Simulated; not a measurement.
# Bands by layer and vacuum level of bilayer T-PtSe2, part 2 of 3

Aim: the bands that angle-resolved photoemission would see on bilayer T-PtSe2, and the vacuum level.

From the literature, measured:
- Band energy, valence band maximum of the bilayer, energy below the Fermi level: 0.8 eV (scanning tunnelling spectroscopy; MBE-grown two layers on HOPG; 77 K; Relative to the Fermi level, which depends on substrate and doping; not an intrinsic band energy). “Precise Layer-Dependent Electronic Structure of MBE-Grown PtSe2”, 2021, arxiv:2105.03334.

DFT, PBE, plane-wave PAW, default files, scalar-relativistic (the session's first sound run).

So far, gap on the k-mesh (eV): step 3 (relaxation) 0.673.

### Step 4. Layer-resolved bands, DOS and potential

This is the main run. States are solved along the surface zone's path and weighed by where they lie along the normal, since photoemission sees the top layers.

input.yaml

```yaml
crystal:
  lattice:
    - [3.7240000002, 0.0, 0.0]
    - [-1.8620000001, 3.2250786038, 0.0]
    - [0.0, 0.0, 22.593]
  atoms:
    - { symbol: Se, position: [0.3333333333, 0.6666666667, 0.6671316076] }
    - { symbol: Pt, position: [0.0, 0.0, 0.6083410624] }
    - { symbol: Se, position: [0.6666666667, 0.3333333333, 0.551081105] }
    - { symbol: Se, position: [0.3333333333, 0.6666666667, 0.448918895] }
    - { symbol: Pt, position: [0.0, 0.0, 0.3916589376] }
    - { symbol: Se, position: [0.6666666667, 0.3333333333, 0.3328683924] }
kpoints:
  mp_grid: { grid: [12, 12, 1] }
scf:
  occupations: { method: fermi_dirac, width: 0.02 }
  n_extra_bands: 9
hamiltonian:
  xc: pbe
  pseudopotentials: { kind: paw }
output:
  forces: true
  write_potential: true
  volumetric_format: []
  efg: { contact_densities: true }
  dos:
    projected: true
    de: 0.05
    e_range: [-30, 12]
    method: { smearing: { sigma: 0.12, scheme: gaussian } }
  eigenstates:
    kpoints:
      - [0.33333333, 0.33333333, 0.0]
      - [0.31666667, 0.31666667, 0.0]
      - [0.3, 0.3, 0.0]
      - [0.28333333, 0.28333333, 0.0]
      - [0.26666667, 0.26666667, 0.0]
      - [0.25, 0.25, 0.0]
      # [... 40 more points ...]
      - [0.36666667, 0.26666667, 0.0]
      - [0.35, 0.3, 0.0]
    e_range: [-8.0, 6.0]
    unfold:
      supercell_matrix: [[1, 0, 0], [0, 1, 0], [0, 0, 1]]
      layers:
        axis: 3
        edges: [0.155822, 0.413032, 0.580063, 0.580163, 0.844177]
```

Command:

```bash
$ dft run input.yaml --threads 4 --pin off --max-ram 12288MiB --backend cpu --events-out ev --progress --plain --runs-dir out
```

Numbers of over 12 decimals in the logs are rounded to 6 here.

What it wrote:

```text
[...]
Crystal: 6 atoms, lattice volume = 271.346 Å³
Basis set: ecut = 420 eV, 5355 PW (Γ), exchange–correlation on 50×50×320 points (8 copies of the dense FFT grid, shifted against one another)
Bands: 59, of which v1, the nominal top of the filled ones, is band 50 counted from 1 (49 counted from 0)
Symmetry: 12 space group operations
[...]
k-points: 19 of 144
[...]
SCF iter   1: F=—  HF=-46924.595876 eV  |F-HF|=—  |Δ(HF+E_count)|=         —  Δρ=2.97e-3  dr2=5.84e-2  ethr=1.77e-3  ⟨swp⟩=8.2  Hψ=4361  notcnv=0  defer=1
[...]
SCF iter   8: F=-46924.589034 eV  HF=-46924.589034 eV  |F-HF|=4.43e-9  |Δ(HF+E_count)|=   3.52e-7  Δρ=2.02e-6  dr2=1.24e-8  ethr=1.00e-10  ⟨swp⟩=18.7  Hψ=8525  notcnv=0
SCF 1 converged in 8 iterations: F = -46924.589034 eV  dr2 = 1.24e-8
[...]
SCF converged after 8 iterations
Free energy (F): -46924.589034 eV
[...]
Internal energy: -46924.588961 eV  (E = F + TS)
E sigma→0 (E₀):  -46924.588998 eV
Entropy (-TS):   -0.000073 eV (-0.012 meV/atom)
Fermi energy:    3.376221 eV
[...]
--- Forces (eV/Å), atoms counted from 1 ---
  atom   1  Se    -0.00000000     0.00000000     0.11329574
  atom   2  Pt    -0.00000000    -0.00000000     0.13108559
  atom   3  Se     0.00000000    -0.00000000     0.10401069
  atom   4  Se    -0.00000000     0.00000000    -0.10401069
  atom   5  Pt     0.00000000     0.00000000    -0.13108559
  atom   6  Se     0.00000000    -0.00000000    -0.11329574
  max |Σ_I F_I| component: 2.78e-17 eV/Å
[...]
atom   1  Se V_zz =    -8.836293   η = 0.0000   by run symmetry: allowed
            electrostatic potential = -4704.166591 V   contact ρ = 262890.640379 e/Å³
  atom   2  Pt V_zz =    +8.374842   η = 0.0000   by run symmetry: allowed
            electrostatic potential = -16103.522661 V   contact ρ = 12084548.647335 e/Å³
  atom   3  Se V_zz =    -4.670771   η = 0.0000   by run symmetry: allowed
            electrostatic potential = -4703.931347 V   contact ρ = 262893.935672 e/Å³
  atom   4  Se V_zz =    -4.670771   η = 0.0000   by run symmetry: allowed
            electrostatic potential = -4703.931347 V   contact ρ = 262893.935672 e/Å³
  atom   5  Pt V_zz =    +8.374842   η = 0.0000   by run symmetry: allowed
            electrostatic potential = -16103.522661 V   contact ρ = 12084548.647335 e/Å³
  atom   6  Se V_zz =    -8.836293   η = 0.0000   by run symmetry: allowed
            electrostatic potential = -4704.166591 V   contact ρ = 262890.640379 e/Å³
--- Band table (eV; the first three rows and the last of 19) ---
  k-point 0: bands = [... 46 lower, 1.9953, 2.3497, 2.3497, 3.0087, 4.8996, 4.8996, 5.4743, 5.4743, ... 5 higher]
  k-point 1: bands = [... 46 lower, 1.9981, 2.2399, 2.3611, 3.2614, 4.5040, 4.7696, 4.9875, 5.3959, ... 5 higher]
  k-point 2: bands = [... 46 lower, 1.9189, 2.1544, 2.3155, 2.8813, 4.0812, 4.4662, 4.5418, 5.2419, ... 5 higher]
  k-point 18: bands = [... 46 lower, 1.0401, 1.0401, 1.5105, 1.5105, 3.6703, 3.6703, 4.8819, 4.8819, ... 5 higher]
```

It took 12 s on 4 threads of AMD EPYC 7R43, shared host; peak memory 0.97 GiB.

Numbers from this step:

```
free energy                                                         : -46924.5890 eV
Fermi energy                                                        : 3.376 eV
gap on the k-mesh                                                   : 0.2296 eV
zero of energy                                                      : valence-band maximum
share of occupied states in no projected shell                      : 0.009 of the occupied states in the window
ionisation potential, upper face                                    : 4.779 eV
upper vacuum level less the lowest empty level (Kohn–Sham affinity) : 4.549 eV
ionisation potential, lower face                                    : 4.779 eV
```

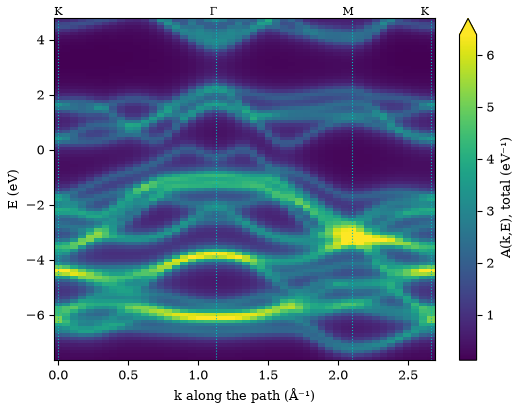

A(k,E), total over k along the path and E. Zero: valence-band maximum.

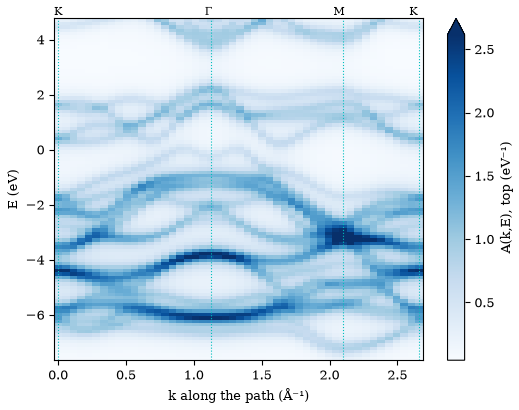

A(k,E), top over k along the path and E. Zero: valence-band maximum.

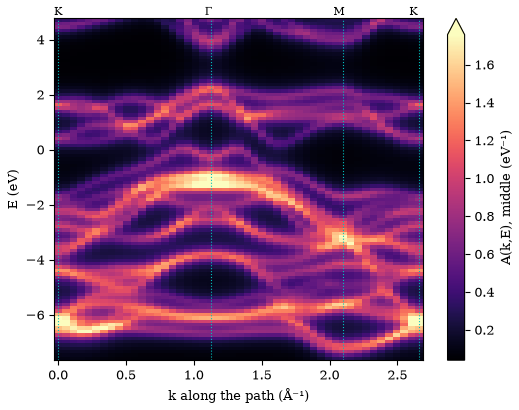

A(k,E), middle over k along the path and E. Zero: valence-band maximum.

Peaks of A(k,E) at the labelled points: for each region the eleven nearest the zero at most, each over 6 % of that point's highest, and the highest may be left out; weight and spread sum the levels within three half widths or 0.3 eV, so near peaks share levels. Peaks of the spectral function, the first 40 of 88 rows:

| point | weight on | E (eV) | A (1/eV) | weight near the peak | rms spread of levels (eV) |
| --- | --- | --- | --- | --- | --- |
| K | total | -6.19 | 5.285 | 6 | 0.288 |
| K | total | -5.81 | 4.533 | 5 | 0.207 |
| K | total | -4.41 | 6.486 | 4 | 0.051 |
| K | total | -3.51 | 4.361 | 3 | 0.129 |
| K | total | -2.77 | 2.528 | 3 | 0.257 |
| K | total | -2.21 | 4.067 | 5 | 0.377 |
| K | total | -1.77 | 3.897 | 4 | 0.235 |
| K | total | 0.41 | 3.355 | 2 | 0 |
| K | total | 1.61 | 3.321 | 2 | 0 |
| K | total | 4.49 | 1.663 | 1 | 0 |
| K | top | -6.09 | 1.533 | 1.941 | 0.284 |
| K | top | -5.79 | 1.855 | 1.701 | 0.201 |
| K | top | -4.41 | 2.633 | 1.638 | 0.051 |
| K | top | -3.51 | 1.752 | 1.166 | 0.122 |
| K | top | -2.75 | 0.784 | 1.054 | 0.234 |
| K | top | -2.21 | 1.604 | 1.89 | 0.347 |
| K | top | -1.77 | 1.604 | 1.633 | 0.235 |
| K | top | 0.41 | 1.3 | 0.778 | 0 |
| K | top | 1.61 | 1.112 | 0.666 | 0 |
| K | top | 4.49 | 0.506 | 0.302 | 0 |
| K | middle | -6.21 | 2.516 | 2.271 | 0.231 |
| K | middle | -4.39 | 1.364 | 0.812 | 0.05 |
| K | middle | -3.73 | 1 | 0.746 | 0.136 |
| K | middle | -3.53 | 0.995 | 0.746 | 0.136 |
| K | middle | -2.77 | 1.004 | 0.958 | 0.273 |
| K | middle | -2.23 | 0.971 | 1.331 | 0.41 |
| K | middle | -1.77 | 0.78 | 0.834 | 0.234 |
| K | middle | 0.41 | 0.844 | 0.497 | 0 |
| K | middle | 1.61 | 1.173 | 0.715 | 0 |
| K | middle | 4.49 | 0.68 | 0.414 | 0 |
| Γ | total | -3.81 | 6.556 | 4 | 0.011 |
| Γ | total | -2.55 | 2.41 | 3 | 0.245 |
| Γ | total | -2.07 | 3.414 | 3 | 0.245 |
| Γ | total | -1.25 | 4.363 | 4 | 0.177 |
| Γ | total | -0.95 | 4.322 | 4 | 0.177 |
| Γ | total | -0.27 | 2.139 | 1 | 0 |
| Γ | total | 1.65 | 3.651 | 4 | 0.287 |
| Γ | total | 2.21 | 3.662 | 4 | 0.287 |
| Γ | total | 3.93 | 3.141 | 3 | 0.205 |
| Γ | total | 4.21 | 2.8 | 4 | 0.389 |

The DOS has structure finer than the step of the table below, so its rows give means over 1 eV, whole bins alone (the curve runs from -17.2 to 4.44 eV). Peaks (eV: height): total -13.4: 9.74, -5.8: 9.79, -4.4: 9.10, -3.2: 12.9; Se 4p -6.6: 3.80, -6.1: 4.10, -1.5: 4.25, 1.6: 4.72; Pt 5d -6.6: 2.13, -5.8: 5.63, -4.4: 5.30, -3.2: 9.61; Se 4s -13.4: 8.64; Pt 6s -14.6: 0.376, -6.7: 0.605, -5.5: 0.305, -3.2: 0.610.

* holds the states left over by the projection beside any projected weight of its own. The DOS by E, zero at the valence-band maximum; means over each step; values in states/eV/cell:

| E (eV) | total | Se 4p | Pt 5d | Se 4s | Pt 6s | Pt 6p* |
| --- | --- | --- | --- | --- | --- | --- |
| -16 | 0.00707 | 1.2e-4 | 2.3e-5 | 0.00474 | 0.00216 | 0 |
| -15 | 0.959 | 0.0389 | 0.00898 | 0.682 | 0.227 | 0.00109 |
| -14 | 3.25 | 0.116 | 0.173 | 2.71 | 0.247 | 0.00641 |
| -13 | 3.78 | 0.0557 | 0.300 | 3.38 | 0.0351 | 0.00654 |
| -12 | 0 | 0 | 0 | 0 | 0 | 0 |
| -11 | 0 | 0 | 0 | 0 | 0 | 0 |
| -10 | 0 | 0 | 0 | 0 | 0 | 0 |
| -9 | 0 | 0 | 0 | 0 | 0 | 0 |
| -8 | 0.00118 | 6.8e-4 | 2.7e-4 | 1.6e-5 | 2.0e-4 | 8.2e-6 |
| -7 | 2.52 | 1.45 | 0.674 | 0.0577 | 0.319 | 0.0193 |
| -6 | 6.96 | 3.10 | 3.49 | 0.133 | 0.194 | 0.0535 |
| -5 | 5.41 | 2.28 | 2.68 | 0.212 | 0.175 | 0.0588 |
| -4 | 5.27 | 1.60 | 3.42 | 0.125 | 0.0698 | 0.0570 |
| -3 | 6.74 | 2.05 | 4.23 | 0.146 | 0.243 | 0.0753 |
| -2 | 5.47 | 3.46 | 1.80 | 0.0737 | 0.0347 | 0.107 |
| -1 | 3.31 | 2.58 | 0.613 | 0.0262 | 0.0102 | 0.0749 |
| 0 | 1.20 | 0.758 | 0.353 | 0.0549 | 0.00456 | 0.0306 |
| 1 | 4.19 | 2.66 | 1.24 | 0.111 | 0.0353 | 0.141 |
| 2 | 2.92 | 2.02 | 0.767 | 0.0435 | 0.0119 | 0.0813 |
| 3 | 2.6e-4 | 1.2e-4 | 4.1e-5 | 1.5e-5 | 3.6e-5 | 5.5e-5 |

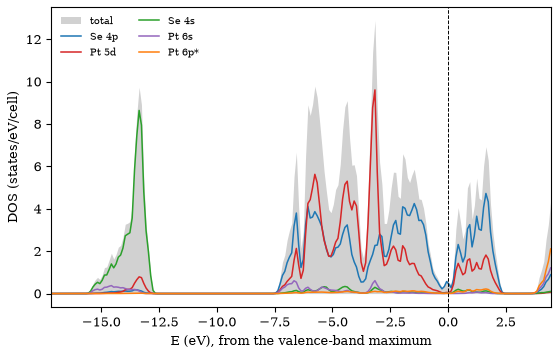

DOS, plotted against E.

This run's widths, added to any smearing of the DOS itself: Gaussian 0.3 eV, Lorentzian 0.2 eV plus 0.03 an eV of depth. Table of intensity by binding energy, zero at the valence-band maximum; values in % of the maximum within 13 eV:

| binding energy (eV) | 21.2 eV | 60 eV | 1486.7 eV | 5950 eV | 9251.7 eV |
| --- | --- | --- | --- | --- | --- |
| 0 | 9.09 | 2.43 | 4.57 | 3.84 | 3.85 |
| 2 | 82.5 | 37.2 | 51.2 | 45.4 | 44.6 |
| 4 | 69.2 | 67.9 | 69.2 | 68.2 | 67.7 |
| 6 | 91.3 | 64.1 | 73.6 | 70.2 | 70.1 |
| 8 | 4.19 | 2.51 | 3.32 | 3.32 | 3.55 |
| 10 | 1.02 | 0.880 | 1.42 | 1.76 | 2.16 |
| 12 | - | 1.59 | 4.03 | 6.15 | 8.43 |
| 14 | - | 9.06 | 28.8 | 46.0 | 64.3 |
| 16 | - | 0.706 | 2.18 | 3.46 | 4.84 |

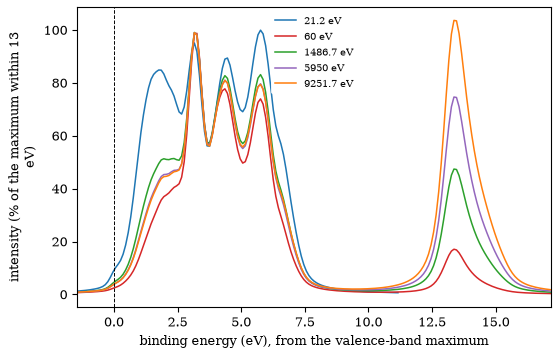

Intensity against binding energy.

Maxima picked by a test of local sharpness, so broad peaks and shoulders can be missing; peaks within 0.45 eV of a curve's cut are left out. Valence peaks, by row:

| photon energy (eV) | binding energy (eV) | height (% of the maximum within 13 eV) | main shell | its share (%) |
| --- | --- | --- | --- | --- |
| 21.2 | 5.785 | 100 | Se 4p | 57.26 |
| 21.2 | 4.435 | 89.72 | Se 4p | 50.33 |
| 21.2 | 3.185 | 95.13 | Pt 5d | 61.25 |
| 21.2 | 1.785 | 85 | Se 4p | 77.18 |
| 60 | 13.39 | 17.16 | Se 4s | 61.52 |
| 60 | 5.735 | 74.03 | Pt 5d | 97.49 |
| 60 | 4.335 | 77.86 | Pt 5d | 97.94 |
| 60 | 3.235 | 100 | Pt 5d | 98.69 |
| 1487 | 13.39 | 47.69 | Se 4s | 86.22 |
| 1487 | 5.735 | 83.2 | Pt 5d | 75.61 |
| 1487 | 4.385 | 82.86 | Pt 5d | 79.94 |
| 1487 | 3.185 | 100 | Pt 5d | 85.9 |
| 1487 | 2.335 | 51.46 | Pt 5d | 65.62 |
| 5950 | 13.39 | 75.1 | Se 4s | 90.77 |
| 5950 | 5.735 | 79.76 | Pt 5d | 80.75 |
| 5950 | 4.385 | 81.11 | Pt 5d | 83.61 |
| 5950 | 3.185 | 100 | Pt 5d | 87.95 |
| 9252 | 13.39 | 104.3 | Se 4s | 93.03 |
| 9252 | 5.735 | 79.56 | Pt 5d | 79.07 |
| 9252 | 4.385 | 81.07 | Pt 5d | 81.71 |
| 9252 | 3.185 | 100 | Pt 5d | 85.9 |

From the valence-band maximum. Table of planar mean, electrostatic potential by z:

| z (Å) | planar mean, electrostatic potential (eV) |
| --- | --- |
| 0 | 4.78 |
| 1 | 4.78 |
| 2 | 4.78 |
| 3 | 4.78 |
| 4 | 4.78 |
| 5 | 4.75 |
| 6 | 4.26 |
| 7 | -2.01 |
| 8 | -6.33 |
| 9 | -12.9 |
| 10 | -4.50 |
| 11 | 0.422 |
| 12 | -2.72 |
| 13 | -7.76 |
| 14 | -12.2 |
| 15 | -3.99 |
| 16 | 1.75 |
| 17 | 4.62 |
| 18 | 4.77 |
| 19 | 4.78 |
| 20 | 4.78 |
| 21 | 4.78 |
| 22 | 4.78 |

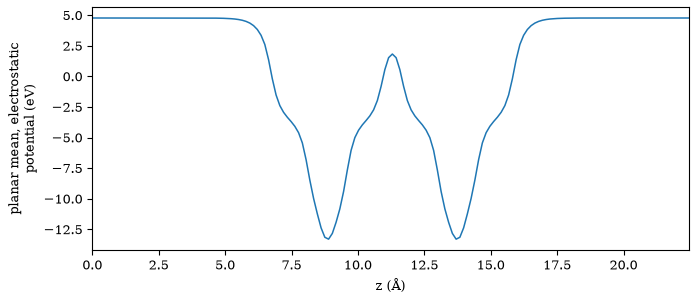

Planar mean, electrostatic potential against z.

Shapes are the site's partial DOS without matrix elements, which overweights lines from ligand s bands. Intensity against emission energy less the core level's binding energy, zero at the valence-band maximum; read off at these points; values in % of the unpolarised maximum:

| emission energy less the core level's binding energy (eV) | Se K-beta valence | Se K-beta valence, E along x | Se K-beta valence, E along y | Se K-beta valence, E along z | Se L3-N1 | Pt L-beta5 |
| --- | --- | --- | --- | --- | --- | --- |
| -17.0 | 2.45 | 2.35 | 2.35 | 2.64 | 6.21 | 6.76 |
| -16.0 | 3.20 | 3.00 | 3.00 | 3.58 | 13.5 | 8.25 |
| -15.0 | 4.41 | 4.02 | 4.02 | 5.17 | 36.4 | 10.2 |
| -14.0 | 5.65 | 5.10 | 5.10 | 6.75 | 81.5 | 12.3 |
| -13.0 | 6.11 | 5.66 | 5.66 | 6.99 | 79.8 | 14.5 |
| -12.0 | 6.60 | 6.48 | 6.48 | 6.83 | 23.7 | 16.8 |
| -11.0 | 8.20 | 8.35 | 8.35 | 7.90 | 9.47 | 20.2 |
| -10.0 | 11.4 | 11.9 | 11.9 | 10.6 | 5.12 | 25.8 |
| -9.0 | 17.9 | 18.8 | 18.8 | 15.9 | 3.39 | 34.4 |
| -8.0 | 31.9 | 34.1 | 34.1 | 27.5 | 2.85 | 47.4 |
| -7.0 | 59.5 | 64.0 | 64.0 | 50.7 | 3.95 | 64.7 |
| -6.0 | 86.3 | 92.2 | 92.2 | 74.4 | 6.10 | 82.9 |
| -5.5 | 91.4 | 96.1 | 96.1 | 82.0 | 7.17 | 90.4 |
| -5.0 | 91.6 | 93.9 | 93.9 | 87.0 | 7.36 | 96.0 |
| -4.0 | 87.5 | 87.5 | 87.5 | 87.4 | 5.89 | 99.9 |
| -3.0 | 92.2 | 88.8 | 88.8 | 99.1 | 5.35 | 93.1 |
| -2.0 | 99.9 | 90.8 | 90.8 | 118 | 3.51 | 77.7 |
| -1.0 | 81.0 | 73.3 | 73.3 | 96.5 | 1.98 | 59.4 |
| 0.0 | 44.9 | 40.3 | 40.3 | 53.9 | 1.09 | 43.1 |
| 1.0 | 23.4 | 21.2 | 21.2 | 27.7 | 0.614 | 31.0 |

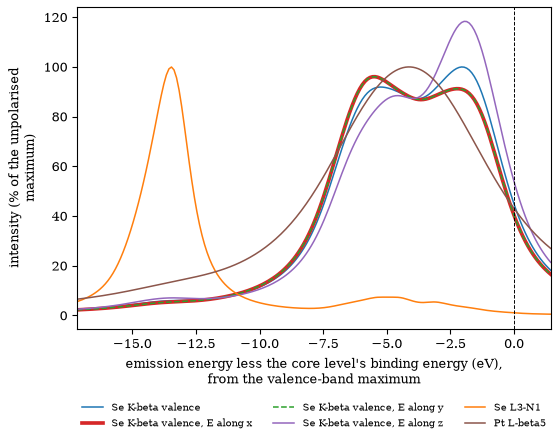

Intensity against emission energy less the core level's binding energy.

Window up to 4.4 eV. Shell moments, by row:

| element | shell | occupied states an atom | centre of occupied part (eV) | rms width of occupied part (eV) | centre up to the window's top (eV) | rms width up to the window's top (eV) |
| --- | --- | --- | --- | --- | --- | --- |
| Se | 4s | 1.887 | -12.7 | 2.931 | -12.25 | 3.816 |
| Se | 4p | 4.242 | -3.836 | 2.279 | -2.538 | 3.047 |
| Pt | 6s | 0.7797 | -8.161 | 4.558 | -5.074 | 6.618 |
| Pt | 6p* | 0.2333 | -3.626 | 2.5 | 1.287 | 3.796 |
| Pt | 5d | 8.715 | -4.392 | 2.108 | -3.727 | 2.691 |

The spectra weight each projected shell by its atomic cross section (Dirac–Hartree–Slater) and angular factor, for linear light with the analyser at 0° from the polarisation. Broadening, on top of any smearing of the DOS itself: a Gaussian of 0.3 eV and a Lorentzian of 0.2 eV plus 0.03 times the binding energy (full widths), Fermi edge at 300 K. Each atom is damped by exp[−depth/(λ cos θ)], θ = 45° from the normal, λ from the universal curve. Curves are cut 10 eV under the photon energy, above any shell that the free atom's threshold puts out of reach, or at the lower edge of the window: 11.2 eV at 21.2 eV, 17.2 eV at 60 eV, 17.2 eV at 1486.7 eV, 17.2 eV at 5950 eV and 17.2 eV at 9251.7 eV. A star in tables and legends marks shells that hold the states left over by the projection (0.9 % of the filled ones), a stand-in for orbitals that the files don't project on. Dipole terms alone, which is rough above 3 keV; no background, satellites or final-state effects.

Share of each shell in the spectrum's area (%), by photon energy:

| shell | 21.2 eV | 60 eV | 1486.7 eV | 5950 eV | 9251.7 eV |
| --- | --- | --- | --- | --- | --- |
| Se 4s | 0.0 | 5.4 | 16.8 | 26.4 | 34.0 |
| Se 4p | 61.8 | 2.1 | 21.0 | 12.2 | 10.3 |
| Pt 6s | 0.1 | 0.1 | 0.8 | 2.0 | 3.0 |
| Pt 5d | 38.0 | 92.4 | 61.3 | 59.3 | 52.5 |

Regions along c: top from 13.1 to 19.1 Å, middle from 9.3 to 13.1 Å.

States with weight above 0.08 nearest the zero at K of the zone, within the window kept, -7.3 to 4.7 eV (levels that the program groups as degenerate share a row):

| E (eV) | weight, total | weight, top | weight, middle |
| --- | --- | --- | --- |
| -4.45 | 2.00 | 0.84 | 0.36 |
| -4.35 | 2.00 | 0.80 | 0.45 |
| -3.76 | 1.00 | 0.32 | 0.36 |
| -3.50 | 1.00 | 0.42 | 0.19 |
| -3.48 | 1.00 | 0.42 | 0.19 |
| -2.77 | 1.00 | 0.26 | 0.50 |
| -2.22 | 2.00 | 0.80 | 0.46 |
| -1.75 | 2.00 | 0.84 | 0.37 |
| 0.41 | 2.00 | 0.78 | 0.50 |
| 1.62 | 2.00 | 0.67 | 0.71 |

States with weight above 0.08 nearest the zero at Γ of the zone, within the window kept, -7.3 to 4.7 eV (levels that the program groups as degenerate share a row):

| E (eV) | weight, total | weight, top | weight, middle |
| --- | --- | --- | --- |
| -3.80 | 2.00 | 0.87 | 0.35 |
| -2.56 | 1.00 | 0.27 | 0.48 |
| -2.14 | 1.00 | 0.38 | 0.26 |
| -1.99 | 1.00 | 0.41 | 0.19 |
| -1.27 | 2.00 | 0.49 | 1.03 |
| -0.91 | 2.00 | 0.59 | 0.83 |
| -0.25 | 1.00 | 0.27 | 0.49 |
| 1.64 | 2.00 | 0.71 | 0.60 |
| 2.21 | 2.00 | 0.66 | 0.71 |
| 3.75 | 1.00 | 0.36 | 0.20 |

States with weight above 0.08 nearest the zero at M of the zone, within the window kept, -7.3 to 4.7 eV (levels that the program groups as degenerate share a row):

| E (eV) | weight, total | weight, top | weight, middle |
| --- | --- | --- | --- |
| -3.13 | 1.00 | 0.32 | 0.38 |
| -3.09 | 1.00 | 0.42 | 0.19 |
| -2.91 | 1.00 | 0.44 | 0.15 |
| -2.78 | 1.00 | 0.45 | 0.12 |
| -2.60 | 1.00 | 0.32 | 0.38 |
| -1.70 | 1.00 | 0.27 | 0.48 |
| 1.07 | 1.00 | 0.36 | 0.30 |
| 1.25 | 1.00 | 0.34 | 0.34 |
| 1.69 | 1.00 | 0.39 | 0.24 |
| 2.14 | 1.00 | 0.33 | 0.37 |

The largest force component on a free atom is 0.131 eV/Å. The relaxation held a dispersion term that this run leaves out, so the two needn't agree; the term doesn't enter the levels.

[end of part 2 of 3]

[Logs are printed without paths, hosts, clocks, repeated set-up lines and the standing remarks that a program may print on its own settings, such as how far it seeks lower states.]

[Hosts, paths, dates, database ids (printed as entryN), source tags and the programs' standing remarks are cut or masked in the printed files.]

[Maps of the electrostatic potential energy from the program leave out the sawtooth potential of an applied field or a dipole correction, so their vacuum need not be flat; work functions include it.]
